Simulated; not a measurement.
# Magnetic orders of RbVF₃

RbVF₃, cubic, space group Pm3̄m (No. 221), with a = 4.182 Å. Several collinear patterns were run to self-consistency, and a Heisenberg model was made from the exchange couplings of one of them. Level: PBEsol+U, with U = 3.2 eV on V d.

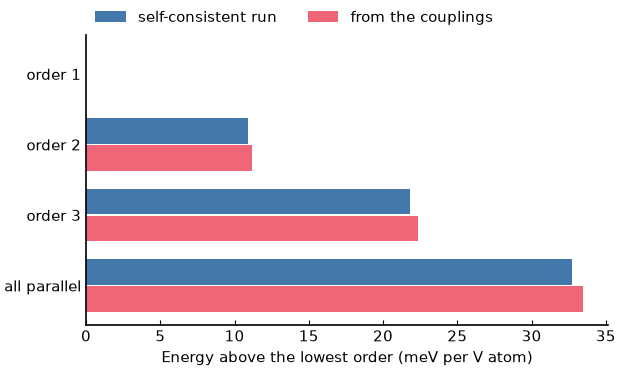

The table tells how many V neighbours at a given distance are antiparallel, for the strongest couplings that tell these orders apart (J in meV). Turning one neighbour from parallel to antiparallel adds 2J to the energy per atom.

| order | of 6 at 4.18 Å (J = −2.79) | of 12 at 5.91 Å (J = 0.00) | self-consistent (meV) | from couplings (meV) |
| --- | --- | --- | --- | --- |
| order 1 | 6 | 0 | 0.00 | 0.00 |
| order 2 | 4 | 8 | 10.9 | 11.2 |
| order 3 | 2 | 8 | 21.8 | 22.3 |
| all parallel | 0 | 0 | 32.8 | 33.5 |

Of the four collinear orders, order 1 is lowest, 10.9 meV under order 2. By the couplings that comes mainly from the neighbours at 4.18 Å, of which 6 point the other way in order 1 and 4 in order 2. The parallel order costs the most, 32.8 meV. Other patterns weren't tried. The couplings were taken from small rotations of the moments in the lowest state alone, yet they place the other orders to within 0.74 meV. Whether the real crystal orders in this way isn't compared here.

Unless a measurement is named, the values are calculated.

Measured cost of the runs behind these results (PBEsol+U, spin-polarised, RbVF3, cutoff 420 eV), all on 4 threads of Arm Neoverse V2, shared host:

| run | atoms | k-mesh | wall time |
| --- | --- | --- | --- |
| SCF | 5 | 8×8×8 | 3.7 s |
| SCF | 10 | 4×8×8 | 3.3 s |
| SCF | 10 | 8×4×8 | 8.3 s |
| SCF | 10 | 8×8×4 | 8.6 s |
| SCF, exchange couplings and bands, from a saved state | 10 | 4×8×8 | 3.7 min |

Each time is that of one step. Some steps read the files of earlier runs, which need not all be listed here.
